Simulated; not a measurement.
# Run report: Al3Ga4P8 (charge −1), geometry relaxation (part 1 of 2)

- system: Al3Ga4P8 (defect cell, 15 atoms in the cell, total charge −1)
- method: DFT PBE, scalar-relativistic, plane waves, PAW, no spin polarisation

The structure derives from a Materials Project entry. It belongs to a series of runs on one base structure; here: Al vacancy (site c), charge -1, atoms relaxed at the host's cell, started again with a moment of 0 μB. Figures and captions count atoms from 1; the log counts them from 0 in places.

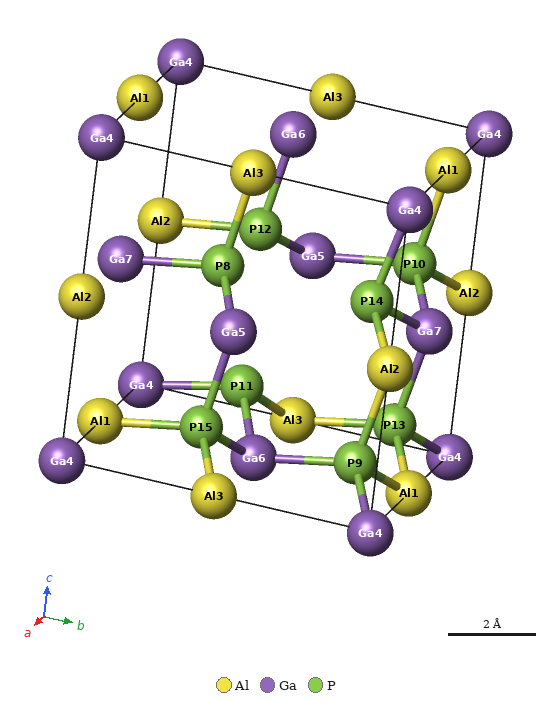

Fig. 1: The input geometry (ball-and-stick view of the cell of the calculation, seen slightly off an axis; atoms are numbered from 1 in the order of the input). An atom can appear more than once, as a periodic image.

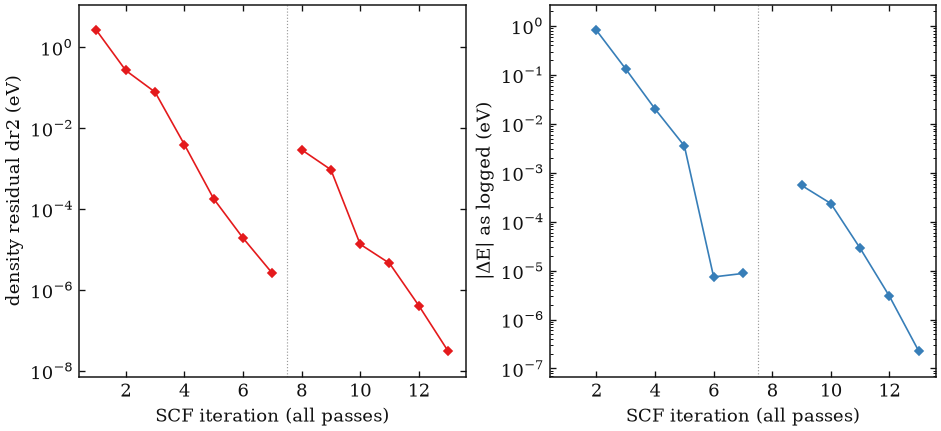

Fig. 2: Convergence of the self-consistent field: density residual dr2 and size of the energy change against the SCF iteration. The dotted lines part the SCF passes of the relaxation: geometry steps, rejected trials and re-solves on a re-selected basis. The passes take 7 and 6 iterations.

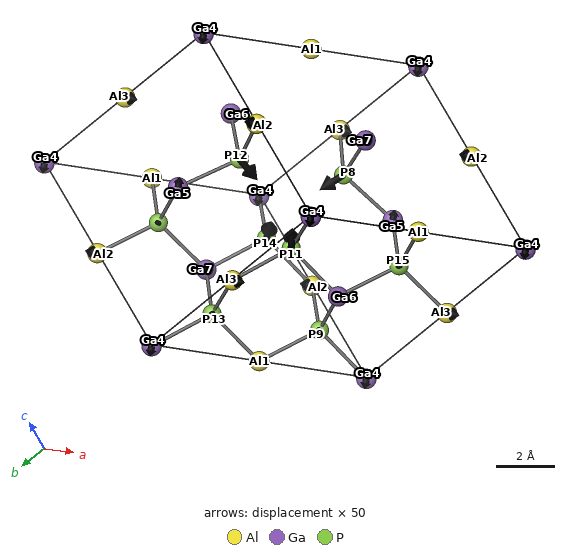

Fig. 3: The starting structure with the displacements as black arrows, magnified 50 times (ball-and-stick view of the cell of the calculation, seen at an oblique angle). The largest moves, 0.021 Å, are those of P8, P11, P12 and P14. Largest moves by element: P 0.021 Å, Al 0.010 Å, Ga 0.007 Å. The cell stays as it was. Among the contacts that change: Al2–P10 2.401 → 2.406 Å, Al2–P12 2.379 → 2.384 Å, Ga4–P13 2.413 → 2.418 Å. Over 1 geometry step the energy falls by 0.4 meV per atom. Largest force component: 0.097 eV/Å at the start, 0.02 eV/Å at the end. (Atoms are counted from 1 in the order of the input.)

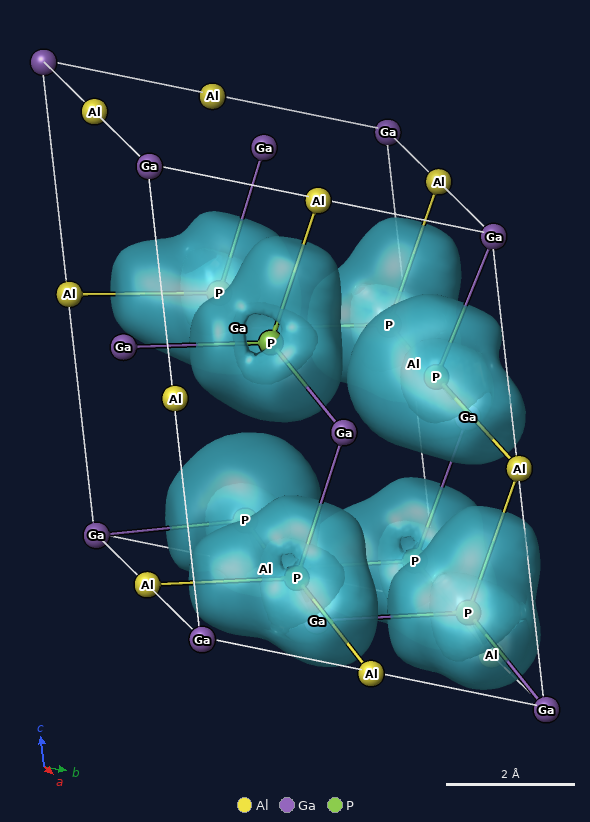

Fig. 4: Isosurface of the ELF at 0.7 (cyan), seen slightly off an axis. Only the valence region is drawn (cores and ρ < 0.01 e/Å³ removed). Sticks mark near contacts. The outline is the calculation cell. Ga–P (2.39 Å): the ELF is about 0.75 at the midpoint. The fields are those of the smooth PAW valence density.

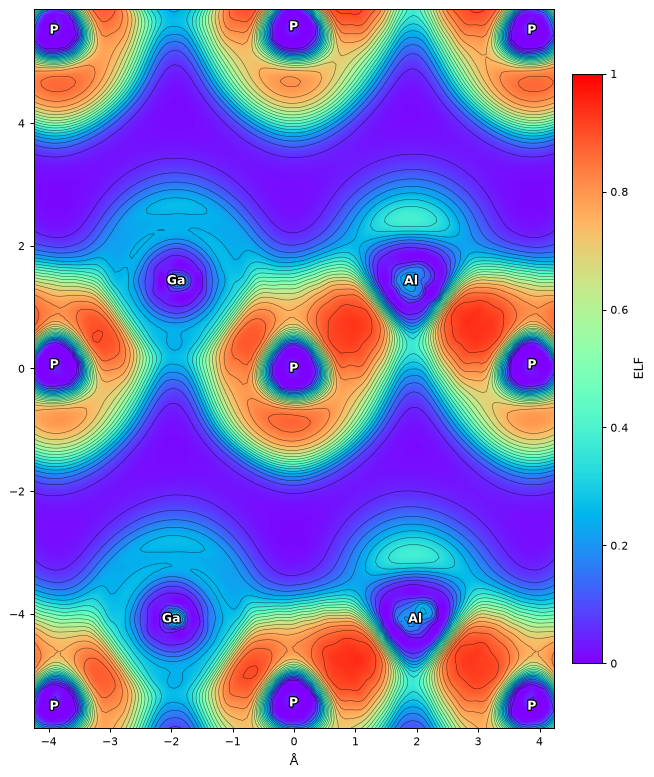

Fig. 5: Electron localisation function on the (011) plane of the calculation cell. Ga–P (2.39 Å): the ELF is about 0.75 at the midpoint.

The input and output of the run follow.

**Input**
```yaml
crystal:
  lattice:
    - [3.8960751437, 3.8960751437, -5.5019999419]
    - [-3.8960751437, 3.8960751437, 5.5019999419]
    - [3.8960751437, -3.8960751437, 5.5019999419]
  atoms:
    - { symbol: Al, position: [0.5, 0.0, 0.0] }
    - { symbol: Al, position: [0.0, 0.0033745435, 0.5033745435] }
    - { symbol: Al, position: [0.0, 0.4966254565, -0.0033745435] }
    - { symbol: Ga, position: [0.0, 0.0044385337, -0.0044385337] }
    - { symbol: Ga, position: [0.0, 0.4955614663, 0.5044385337] }
    - { symbol: Ga, position: [0.4911229327, 0.4955614663, -0.0044385337] }
    - { symbol: Ga, position: [0.5088770673, 0.0044385337, 0.5044385337] }
    - { symbol: P, position: [0.7435425182, 0.3793492009, 0.6228917191] }
    - { symbol: P, position: [0.7508851181, 0.8750019408, 0.125887059] }
    - { symbol: P, position: [0.2491148819, 0.8750019408, 0.6241168227] }
    - { symbol: P, position: [0.2564574818, 0.3793492009, 0.1358066827] }
    - { symbol: P, position: [0.2564574818, 0.3771082809, 0.6206507991] }
    - { symbol: P, position: [0.2491148819, 0.874112941, 0.1249980592] }
    - { symbol: P, position: [0.7435425182, 0.8641933173, 0.6206507991] }
    - { symbol: P, position: [0.7508851181, 0.3758831773, 0.1249980592] }
  host:
    lattice:
      - [3.8960751437, 0.0, 0.0]
      - [0.0, 3.8960751437, 0.0]
      - [0.0, 0.0, 5.5019999419]
    atoms:
      - { symbol: Al, position: [0.5, 0.5, 0.5] }
      - { symbol: Ga, position: [0.0, 0.0, 0.0] }
      - { symbol: P, position: [0.0, 0.5, 0.2511565534] }
      - { symbol: P, position: [0.5, 0.0, 0.7488434466] }
total_charge: -1
basis:
  ecutwfc: 420
  xc_grid: 2
kpoints:
  mp_grid: { grid: [4, 4, 4], shift: [0.5, 0.5, 0.5] }
hamiltonian:
  xc: pbe
scf:
  occupations: { method: gaussian, width: 0.01 }
output:
  forces: true
  stress: false
  eigenvalues: true
  charged_corrections:
    defect_position: [0.5, 0.5, 0.5]
    epsilon: [[11.5754, 0.0, 0.0], [0.0, 11.5754, 0.0], [0.0, 0.0, 11.6347]]
  write_density: true
  write_potential: true
  elf: true
  volumetric_format: npy
relax:
  adjacent_minimum: "off"
  f_tol: 0.025
  max_steps: 45
```

Launched with:
```bash
dft run input.yaml --threads 4 --pin off --max-ram 10240MiB --backend cpu --events-out ev --progress --plain --runs-dir out
```

**What the program printed**
```
Engine: dft, x86_64-unknown-linux-gnu
Pseudopotentials: kind: paw
Pseudopotential: Al, paw, valence charge 3, recommended cutoff 420 eV (normal), Al.paw
Pseudopotential: Ga, paw, valence charge 13, recommended cutoff 420 eV (normal), Ga.paw
Pseudopotential: P, paw, valence charge 5, recommended cutoff 420 eV (normal), P.paw
Functional definition: PBE
  parameter kappa = 0.804
  parameter beta = 0.06672455060314922
  exchange = pbe_x(kappa = kappa, mu = beta*pi^2/3)
  correlation = pbe_c(beta = beta)
Crystal: 15 atoms, lattice volume = 334.068 Å³
Basis set: ecut = 420 eV, 6463 PW (Γ), exchange–correlation on 108×108×108 points (8 copies of the dense FFT grid, shifted against one another)
Bands: 66, of which v1, the nominal top of the filled ones, is band 51 counted from 1 (50 counted from 0)
Symmetry: 8 space group operations
Space group: I-4m2 (ITA 119), of the structure as read, at distance tolerance 6.9e-5 Å
k-points: 11 of 64 (time reversal used)
Non-local potential: Al, projectors of the file, l = 0: 2, l = 1: 2, l = 2: 1
Non-local potential: Ga, projectors of the file, l = 0: 2, l = 1: 2, l = 2: 3, l = 3: 1
Non-local potential: P, projectors of the file, l = 0: 2, l = 1: 2, l = 2: 2
PAW form: soft (Blöchl's): semilocal exchange-correlation on the pseudo side does not see the compensation charge
PAW one-centre angular grid: Al, 110 points (default); XC on 64 Gauss nodes
PAW one-centre angular grid: Ga, 590 points (default); XC on 64 Gauss nodes
PAW one-centre angular grid: P, 110 points (default); XC on 64 Gauss nodes
Initial density: superposition of atomic densities (neutral atoms scaled as one to the charged cell's electrons: chi_scale 0, normalization atom), corrected by the library's trained network
Initial wavefunctions: pseudopotential atomic-orbital guess
Functional: x = pbe(κ = 0.804, μ = 0.2195149727645171), c = pbe(β = 0.06672455060314922)
SCF iter   1: F=—  HF=-22789.504750 eV  |F-HF|=—  |Δ(HF+E_count)|=         —  Δρ=2.65e-2  dr2=2.64e0  ethr=1.77e-3  ⟨swp⟩=9.1  Hψ=3468  notcnv=0  defer=27
preconditioner: auto → Resta (q_TF=auto, 2.239 Å⁻¹)  ε∞=4.4  [insulator: Δε(μ)=0.031 eV  Ē_g=11.122 eV  σ=0.010 eV  W_gap=0.79  n_scr=58 (ndim 8)  ℏωp=20.5 eV  f_vac=0.001  D(μ)=13.97/eV (n_scr^D=112)  ε∞_Penn≈4.4]
SCF iter   2: F=—  HF=-22788.691208 eV  |F-HF|=—  |Δ(HF+E_count)|=   8.14e-1  Δρ=5.60e-3  dr2=2.69e-1  ethr=1.77e-3  ⟨swp⟩=3.0  Hψ=1515  notcnv=0  defer=93
SCF iter   3: F=—  HF=-22788.559467 eV  |F-HF|=—  |Δ(HF+E_count)|=   1.32e-1  Δρ=3.80e-3  dr2=7.85e-2  ethr=2.63e-4  ⟨swp⟩=2.6  Hψ=1284  notcnv=0  defer=93
SCF iter   4: F=—  HF=-22788.539394 eV  |F-HF|=—  |Δ(HF+E_count)|=   2.01e-2  Δρ=1.11e-3  dr2=3.97e-3  ethr=7.69e-5  ⟨swp⟩=3.0  Hψ=1329  notcnv=0  defer=93
SCF iter   5: F=—  HF=-22788.542947 eV  |F-HF|=—  |Δ(HF+E_count)|=   3.55e-3  Δρ=2.76e-4  dr2=1.81e-4  ethr=3.89e-6  ⟨swp⟩=2.2  Hψ=1367  notcnv=0  defer=93
SCF iter   6: F=—  HF=-22788.542954 eV  |F-HF|=—  |Δ(HF+E_count)|=   7.42e-6  Δρ=5.73e-5  dr2=1.94e-5  ethr=1.77e-7  ⟨swp⟩=2.0  Hψ=1190  notcnv=0  defer=93
SCF iter   7: F=-22788.542964 eV  HF=-22788.542963 eV  |F-HF|=1.29e-6  |Δ(HF+E_count)|=   8.74e-6  Δρ=2.16e-5  dr2=2.61e-6  ethr=1.53e-8  ⟨swp⟩=22.1  Hψ=7751  notcnv=0
SCF 1 converged in 7 iterations: F = -22788.542964 eV  dr2 = 2.61e-6
  greatest PAW one-centre occupation: 0.994 electrons in one spin orbital (limit 2), on the Ga atom at site 5 (counted from 0), in its partial waves of l = 2
relax step   1: F+E_penalty+E_count = -22788.54296398 eV  Δ(F+E_penalty+E_count) = +0.000e0 eV  max|allowed force component| = 9.746e-2 eV/Å  Δτ_max = 0.0000 Å  (7 SCF iters, dr2 threshold 1.56e-5 eV, accepted)
Initial density: handed on by an earlier stage of this run
Initial wavefunctions: those handed on with the density
iter 1 solved again at ethr=2.67e-6 eV; its pass at ethr=3.10e-3 eV (dr2=2.72e-3 eV) is discarded
SCF iter   1: F=—  HF=-22788.550288 eV  |F-HF|=—  |Δ(HF+E_count)|=         —  Δρ=6.36e-4  dr2=2.95e-3  ethr=2.67e-6  ⟨swp⟩=3.0  Hψ=2291  notcnv=0  defer=91
preconditioner: auto → Resta (q_TF=auto, 2.239 Å⁻¹)  ε∞=3.9  [insulator: Δε(μ)=0.018 eV  Ē_g=11.971 eV  σ=0.010 eV  W_gap=0.56  n_scr=58 (ndim 8)  ℏωp=20.5 eV  f_vac=0.000  D(μ)=10.64/eV (n_scr^D=64)  ε∞_Penn≈3.9]
SCF iter   2: F=—  HF=-22788.549736 eV  |F-HF|=—  |Δ(HF+E_count)|=   5.52e-4  Δρ=3.61e-4  dr2=9.48e-4  ethr=2.67e-6  ⟨swp⟩=1.0  Hψ=635  notcnv=0  defer=91
SCF iter   3: F=—  HF=-22788.549501 eV  |F-HF|=—  |Δ(HF+E_count)|=   2.35e-4  Δρ=6.27e-5  dr2=1.36e-5  ethr=9.29e-7  ⟨swp⟩=2.0  Hψ=887  notcnv=0  defer=91
SCF iter   4: F=—  HF=-22788.549472 eV  |F-HF|=—  |Δ(HF+E_count)|=   2.86e-5  Δρ=4.07e-5  dr2=4.60e-6  ethr=1.33e-8  ⟨swp⟩=2.1  Hψ=1198  notcnv=0  defer=91
SCF iter   5: F=—  HF=-22788.549469 eV  |F-HF|=—  |Δ(HF+E_count)|=   2.99e-6  Δρ=8.97e-6  dr2=4.14e-7  ethr=4.51e-9  ⟨swp⟩=2.0  Hψ=1181  notcnv=0  defer=91
SCF iter   6: F=-22788.549470 eV  HF=-22788.549470 eV  |F-HF|=1.86e-8  |Δ(HF+E_count)|=   2.26e-7  Δρ=2.58e-6  dr2=3.10e-8  ethr=9.80e-11  ⟨swp⟩=18.7  Hψ=5853  notcnv=0
SCF 2 converged in 6 iterations: F = -22788.549470 eV  dr2 = 3.10e-8
  greatest PAW one-centre occupation: 0.994 electrons in one spin orbital (limit 2), on the Ga atom at site 3 (counted from 0), in its partial waves of l = 2
```

Cost: the PBE relaxation behind this (15 atoms in its input) took 12 s of wall time on 4 threads of Intel Xeon at 2.6 GHz (Ice Lake), with a peak memory of 0.91 GiB. The machine was shared, so the time is rough. The program was a development build.
